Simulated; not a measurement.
**Single-point calculation of YGe₂Ru₂**

System: YGe₂Ru₂ (I4/mmm, 10 atoms in the cell).
Method: DFT PBEsol, scalar-relativistic, plane waves, PAW, no spin polarisation.

The structure derives from an entry of the Crystallography Open Database. It belongs to a series of runs on one base structure; here: the same crystal in its conventional cell. Figures and captions count atoms from 1; the log counts them from 0 in places.

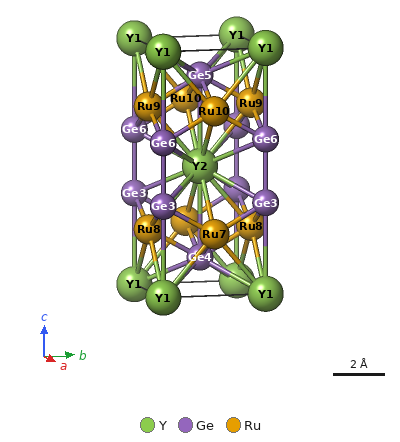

Figure 1. The input geometry (ball-and-stick view of the cell of the calculation, seen slightly off an axis; atoms are numbered from 1 in the order of the input). An atom can appear more than once, as a periodic image.

Results in brief:

| quantity | value |
| --- | --- |
| outcome | converged |
| space group (tolerance 0.01 Å) | I4/mmm (139) |
| electrons treated | 142 |
| free energy | −47876.8341 eV |
| Fermi energy | 15.467 eV |
| gap on the k-point mesh | none (metallic) |
| pressure | 0.01 GPa |
| largest force (length of the vector) | 0.008 eV/Å |
| hardware | 1 thread of Arm Neoverse V1, 24 GiB of memory available, shared host |
| wall time | 39 s |
| peak memory | 0.74 GiB |

The input:
```yaml
crystal:
  lattice:
    - [4.2035947104, 0.0, 0.0]
    - [0.0, 4.2035947104, 0.0]
    - [0.0, 0.0, 9.7991151506]
  atoms:
    - { symbol: "Y", position: [0.0, 0.0, 0.0] }
    - { symbol: "Y", position: [0.5, 0.5, 0.5] }
    - { symbol: Ge, position: [0.0, 0.0, 0.3706748926] }
    - { symbol: Ge, position: [0.5, 0.5, 0.1293251074] }
    - { symbol: Ge, position: [0.5, 0.5, 0.8706748926] }
    - { symbol: Ge, position: [0.0, 0.0, 0.6293251074] }
    - { symbol: Ru, position: [0.0, 0.5, 0.25] }
    - { symbol: Ru, position: [0.5, 0.0, 0.25] }
    - { symbol: Ru, position: [0.5, 0.0, 0.75] }
    - { symbol: Ru, position: [0.0, 0.5, 0.75] }
basis:
  ecutwfc: 420
kpoints:
  mp_grid: { grid: [8, 8, 4] }
hamiltonian:
  xc: pbesol
scf:
  occupations: { method: gaussian, width: 0.1 }
output:
  forces: true
  stress: true
  eigenvalues: true
```

Launched with:
```bash
dft run input.yaml --threads 1 --pin off --max-ram 2560MiB --backend cpu --events-out ev --progress --plain --runs-dir out
```

Log:
```
Engine: dft, aarch64-unknown-linux-gnu
Pseudopotentials: kind: paw
Pseudopotential: Y, paw, valence charge 11, recommended cutoff 420 eV (normal), Y.paw
Pseudopotential: Ge, paw, valence charge 14, recommended cutoff 420 eV (normal), Ge.paw
Pseudopotential: Ru, paw, valence charge 16, recommended cutoff 420 eV (normal), Ru.paw
Functional definition: PBEsol
  exchange = pbesol_x
  correlation = pbesol_c
Crystal: 10 atoms, lattice volume = 173.152 Å³
Basis set: ecut = 420 eV, 3365 PW (Γ), exchange–correlation on 60×60×144 points (8 copies of the dense FFT grid, shifted against one another)
Bands: 86, of which v1, the nominal top of the filled ones, is band 71 counted from 1 (70 counted from 0)
Symmetry: 32 space group operations
Space group: I4/mmm (ITA 139), of the structure as read, at distance tolerance 5.6e-5 Å
k-points: 45 of 256
Non-local potential: Y, projectors of the file, l = 0: 3, l = 1: 2, l = 2: 2, l = 3: 1
Non-local potential: Ge, projectors of the file, l = 0: 2, l = 1: 2, l = 2: 3, l = 3: 1
Non-local potential: Ru, projectors of the file, l = 0: 3, l = 1: 2, l = 2: 2, l = 3: 1
PAW form: soft (Blöchl's): semilocal exchange-correlation on the pseudo side does not see the compensation charge
PAW frozen core: Y, regenerated for the run's functional, and the local potential with it (the file was generated under x = pbe(κ = 0.804, μ = 0.2195149727645171), c = pbe(β = 0.06672455060314922))
PAW frozen core: Ge, regenerated for the run's functional, and the local potential with it (the file was generated under x = pbe(κ = 0.804, μ = 0.2195149727645171), c = pbe(β = 0.06672455060314922))
PAW frozen core: Ru, regenerated for the run's functional, and the local potential with it (the file was generated under x = pbe(κ = 0.804, μ = 0.2195149727645171), c = pbe(β = 0.06672455060314922))
PAW one-centre angular grid: Y, 590 points (default); XC on 64 Gauss nodes
PAW one-centre angular grid: Ge, 590 points (default); XC on 64 Gauss nodes
PAW one-centre angular grid: Ru, 590 points (default); XC on 64 Gauss nodes
Initial density: superposition of atomic densities (neutral atoms: chi_scale 0, normalization atom), corrected by the library's trained network
Initial wavefunctions: pseudopotential atomic-orbital guess
Functional: x = pbesol(κ = 0.804, μ = 0.12345679012345678), c = pbesol(β = 0.046)
SCF iter   1: F=—  HF=-47876.856452 eV  |F-HF|=—  |Δ(HF+E_count)|=         —  Δρ=7.92e-3  dr2=1.41e-1  ethr=1.77e-3  ⟨swp⟩=5.6  Hψ=12566  notcnv=0  defer=54
preconditioner: auto → Kerker (q_TF=auto, 2.640 Å⁻¹)  [metal: Δε(μ)=0.029 eV  Ē_g=16.158 eV  σ=0.100 eV  W_gap=0.16  n_scr=56 (ndim 8)  ℏωp=29.1 eV  f_vac=0.000  D(μ)=6.30/eV (n_scr^D=56)]
SCF iter   2: F=—  HF=-47876.838271 eV  |F-HF|=—  |Δ(HF+E_count)|=   1.82e-2  Δρ=3.40e-3  dr2=2.81e-2  ethr=9.92e-5  ⟨swp⟩=1.0  Hψ=4455  notcnv=0  defer=63
SCF iter   3: F=—  HF=-47876.834251 eV  |F-HF|=—  |Δ(HF+E_count)|=   4.02e-3  Δρ=7.17e-4  dr2=7.32e-4  ethr=1.98e-5  ⟨swp⟩=2.0  Hψ=4470  notcnv=0  defer=63
SCF iter   4: F=—  HF=-47876.834065 eV  |F-HF|=—  |Δ(HF+E_count)|=   1.87e-4  Δρ=3.54e-4  dr2=2.41e-4  ethr=5.15e-7  ⟨swp⟩=2.0  Hψ=5160  notcnv=0  defer=63
SCF iter   5: F=—  HF=-47876.834005 eV  |F-HF|=—  |Δ(HF+E_count)|=   6.01e-5  Δρ=9.67e-5  dr2=2.88e-5  ethr=1.70e-7  ⟨swp⟩=2.5  Hψ=6735  notcnv=0  defer=63
SCF iter   6: F=—  HF=-47876.834093 eV  |F-HF|=—  |Δ(HF+E_count)|=   8.88e-5  Δρ=2.38e-5  dr2=1.38e-6  ethr=2.03e-8  ⟨swp⟩=2.0  Hψ=5097  notcnv=0  defer=63
SCF iter   7: F=-47876.834093 eV  HF=-47876.834093 eV  |F-HF|=4.07e-8  |Δ(HF+E_count)|=   2.63e-7  Δρ=5.22e-6  dr2=8.10e-8  ethr=7.04e-11  ⟨swp⟩=7.4  Hψ=16542  notcnv=0
SCF 1 converged in 7 iterations: F = -47876.834093 eV  dr2 = 8.10e-8
  greatest PAW one-centre occupation: 0.999 electrons in one spin orbital (limit 2), on the Ru atom at site 9 (counted from 0), in its partial waves of l = 0
SCF converged after 7 iterations
Free energy (F): -47876.834093 eV
Harris-Foulkes:  -47876.834093 eV  (|F-HF|=4.07e-8)
Internal energy: -47876.801889 eV  (E = F + TS)
E sigma→0 (E₀):  -47876.817991 eV
Entropy (-TS):   -0.032204 eV (-3.220 meV/atom)
Fermi energy:    15.467483 eV
--- Per-component energies (eV) ---
  E_band       = -970.498105
  E_kinetic    = 3133.100072
  E_local      = -17085.105060  (includes V_loc(G=0)·N_el)
  E_nonlocal   = 3174.790908
  E_hartree    = 6845.966524
  E_xc         = -1409.571364
  E_vxc        = -1621.157808  (∫ρ·V_xc dr)
  E_paw        = -27068.890557  (= ΣΔE_a)
  E_vpaw       = -2264.034992  (= ΣTr[D̂ρ^β])
  E_aug_tail   = 0.000324  (compensation charges beyond the density's cutoff)
  E_ewald      = -15472.075210
  E_core_change = 4.982474  (= ΣΔE_core)
  E_smearing   = -0.032204  (= −TS)
  E_closure    = 0.000000  (closes the sum)
  Σ components = -47876.834093   (vs F -47876.834093, Δ=0.00e0)
--- Forces (eV/Å), atoms counted from 1 ---
  atom   1  Y      0.00000000     0.00000000     0.00000000
  atom   2  Y      0.00000000     0.00000000     0.00000000
  atom   3  Ge     0.00000000     0.00000000     0.00753655
  atom   4  Ge     0.00000000     0.00000000    -0.00753655
  atom   5  Ge     0.00000000     0.00000000     0.00753655
  atom   6  Ge     0.00000000     0.00000000    -0.00753655
  atom   7  Ru     0.00000000     0.00000000    -0.00000000
  atom   8  Ru     0.00000000    -0.00000000    -0.00000000
  atom   9  Ru     0.00000000     0.00000000     0.00000000
  atom  10  Ru     0.00000000    -0.00000000     0.00000000
  max |Σ_I F_I| component: 5.55e-17 eV/Å
--- Stress (GPa, compression-positive) ---
        0.074566       0.000000       0.000000
        0.000000       0.074566       0.000000
        0.000000       0.000000      -0.132688
  P = ⅓ Tr σ = 0.0055 GPa (0.055 kbar)
--- Band table (eV; the first three rows and the last of 45) ---
  k-point 0: bands = ["-56.4776", "-56.4776", "-56.4431", "-56.4431", "-27.0111", "-26.9975", "-26.6872", "-26.6872", "-26.6871", "-26.6871", "-26.4893", "-26.4893", "-26.4892", "-26.4892", "-26.4856", "-26.4710", "-26.4391", "-26.4387", "-8.6082", "-8.6074", "-8.5449", "-8.5449", "-8.5439", "-8.5439", "-8.4876", "-8.4788", "-8.4778", "-8.4698", "-8.4698", "-8.4693", "-8.4686", "-8.4686", "-8.4629", "-8.4533", "-8.4525", "-8.4429", "-8.4258", "-8.4239", "-7.0399", "-7.0399", "-7.0377", "-7.0377", "-6.9502", "-6.9289", "4.4058", "5.3888", "6.0109", "7.4259", "9.8805", "10.1004", "11.5842", "11.5842", "11.6406", "11.6406", "11.9960", "12.0499", "12.8371", "13.2132", "13.2366", "13.2366", "13.2611", "13.8630", "13.8630", "14.7163", "14.9233", "15.0756", "15.0756", "15.3888", "15.5394", "15.5408", "15.7804", "15.7804", "16.7209", "16.8174", "16.8178", "17.8023", "17.9964", "18.3236", "18.7736", "18.7736", "18.8092", "19.2066", "19.2916", "19.2916", "19.4544", "19.7120"]
  k-point 1: bands = ["-56.4776", "-56.4776", "-56.4431", "-56.4431", "-27.0092", "-26.9996", "-26.6872", "-26.6872", "-26.6871", "-26.6871", "-26.4893", "-26.4893", "-26.4892", "-26.4892", "-26.4834", "-26.4731", "-26.4390", "-26.4388", "-8.6082", "-8.6076", "-8.5447", "-8.5447", "-8.5440", "-8.5440", "-8.4869", "-8.4819", "-8.4748", "-8.4700", "-8.4696", "-8.4696", "-8.4688", "-8.4688", "-8.4621", "-8.4567", "-8.4491", "-8.4437", "-8.4254", "-8.4240", "-7.0396", "-7.0396", "-7.0381", "-7.0381", "-6.9471", "-6.9320", "4.4956", "5.1179", "6.3186", "7.2351", "10.0002", "10.1423", "11.5886", "11.5886", "11.6279", "11.6279", "12.0037", "12.0419", "12.8162", "13.0673", "13.3249", "13.3249", "13.3760", "13.7670", "13.7670", "14.2434", "15.0996", "15.1551", "15.1551", "15.5360", "15.5390", "15.6493", "15.6493", "15.9900", "16.2897", "16.8175", "16.8177", "17.5287", "18.0421", "18.2733", "18.7087", "19.0093", "19.0093", "19.1120", "19.4920", "19.4920", "20.0323", "20.3588"]
  k-point 2: bands = ["-56.4776", "-56.4776", "-56.4431", "-56.4431", "-27.0044", "-27.0044", "-26.6872", "-26.6872", "-26.6872", "-26.6872", "-26.4893", "-26.4893", "-26.4893", "-26.4893", "-26.4782", "-26.4782", "-26.4389", "-26.4389", "-8.6080", "-8.6080", "-8.5444", "-8.5444", "-8.5444", "-8.5444", "-8.4849", "-8.4849", "-8.4719", "-8.4719", "-8.4692", "-8.4692", "-8.4692", "-8.4692", "-8.4600", "-8.4600", "-8.4458", "-8.4458", "-8.4246", "-8.4246", "-7.0388", "-7.0388", "-7.0388", "-7.0388", "-6.9396", "-6.9396", "4.7503", "4.7503", "6.8039", "6.8039", "10.1522", "10.1522", "11.6041", "11.6041", "11.6041", "11.6041", "12.0226", "12.0226", "12.8582", "12.8582", "13.5417", "13.5417", "13.5417", "13.5417", "13.7137", "13.7137", "15.3783", "15.3783", "15.3783", "15.3783", "15.5378", "15.5378", "15.5903", "15.5903", "16.8176", "16.8176", "16.8373", "16.8373", "18.1555", "18.1555", "18.8793", "18.8793", "19.5380", "19.5380", "19.5380", "19.5380", "20.5339", "20.5339"]
  k-point 44: bands = ["-56.4601", "-56.4601", "-56.4601", "-56.4601", "-27.0009", "-27.0009", "-26.7154", "-26.7154", "-26.7058", "-26.7058", "-26.4696", "-26.4696", "-26.4696", "-26.4696", "-26.4600", "-26.4600", "-26.4600", "-26.4600", "-8.6096", "-8.6096", "-8.5594", "-8.5594", "-8.5594", "-8.5594", "-8.4813", "-8.4813", "-8.4813", "-8.4813", "-8.4784", "-8.4784", "-8.4697", "-8.4697", "-8.4561", "-8.4561", "-8.4519", "-8.4519", "-8.4231", "-8.4231", "-7.0992", "-7.0992", "-7.0992", "-7.0992", "-6.9178", "-6.9178", "5.7276", "5.7276", "7.8842", "7.8842", "10.4544", "10.4544", "10.4544", "10.4544", "12.6189", "12.6189", "12.7895", "12.7895", "12.7895", "12.7895", "13.0782", "13.0782", "13.4520", "13.4520", "13.4520", "13.4520", "13.5443", "13.5443", "14.8141", "14.8141", "14.8141", "14.8141", "15.0079", "15.0079", "15.0737", "15.0737", "17.2634", "17.2634", "17.2634", "17.2634", "18.7005", "18.7005", "19.5654", "19.5654", "19.7414", "19.7414", "19.7773", "19.7773"]
```

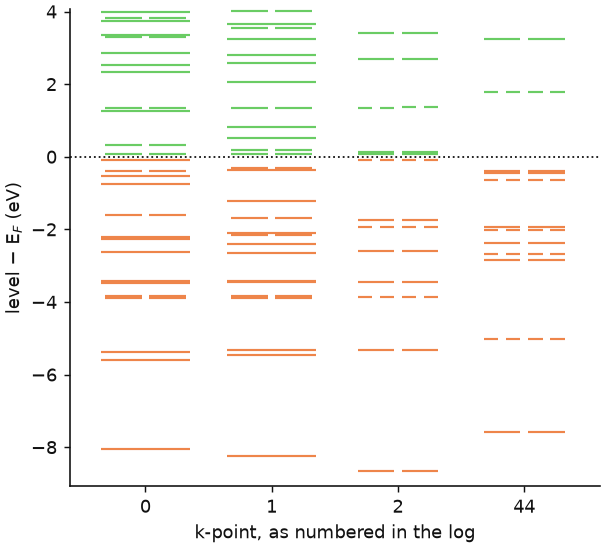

Figure 2. Kohn–Sham levels near the Fermi level (dotted) at the few k-points that the log prints; levels within 0.02 eV of each other stand side by side. The system is metallic on the full mesh.
